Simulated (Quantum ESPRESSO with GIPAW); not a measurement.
# Na₂CO₃: what parts the ²³Na shieldings of Na(2) and Na(1)

Na₂CO₃ in the hexagonal space group P6₃/mmc. GIPAW with PBEsol, as programmed for Quantum ESPRESSO, gave the shielding tensors, after the atoms had been relaxed in the given cell. The method adds up four parts: the currents of the core electrons, of the valence electrons as smooth waves, and two corrections for what these waves miss close to the nucleus, one diamagnetic and one paramagnetic.

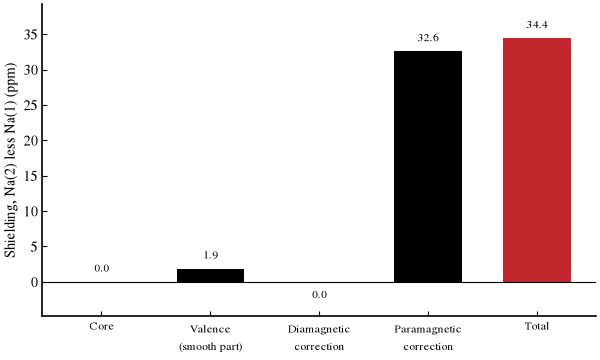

| site | neighbours | core | valence | diamagnetic corr. | paramagnetic corr. | shielding (ppm) |
| --- | --- | --- | --- | --- | --- | --- |
| Na(1) | six O at 2.29 Å | 376.7 | 125.6 | 108.2 | −80.1 | 530.3 |
| Na(2) | 12 O at 2.61 to 3.30 Å | 376.7 | 127.5 | 108.2 | −47.5 | 564.8 |

Na(2) is shielded by 34.4 ppm more than Na(1). Most of this, 32.6 ppm, comes from the paramagnetic correction. The core part is that of the free atom and so the same on both. The paramagnetic part depends on how easily the field mixes filled with empty states around the atom, which is where neighbours and bonds tell. NMR of Na₂CO₃ has been measured on another structure (C2/m).

Values given without a source come from calculations.

Wall times in the study that this comes from, which may hold more runs than are used here (PBEsol, Na2CO3, 12 atoms, k-mesh 5×5×4, cutoff 75 Ry), all on 4 MPI ranks of Arm Neoverse V1, shared host:

| program | run | wall time |
| --- | --- | --- |
| Quantum ESPRESSO's pw.x | SCF | 2.8 min |
| Quantum ESPRESSO's gipaw.x | NMR shieldings | 26 min |

Each time is that of one step. Some steps read the files of earlier runs, which need not all be listed here.

[This study's Quantum ESPRESSO runs used a patched development version (8.0dev).]
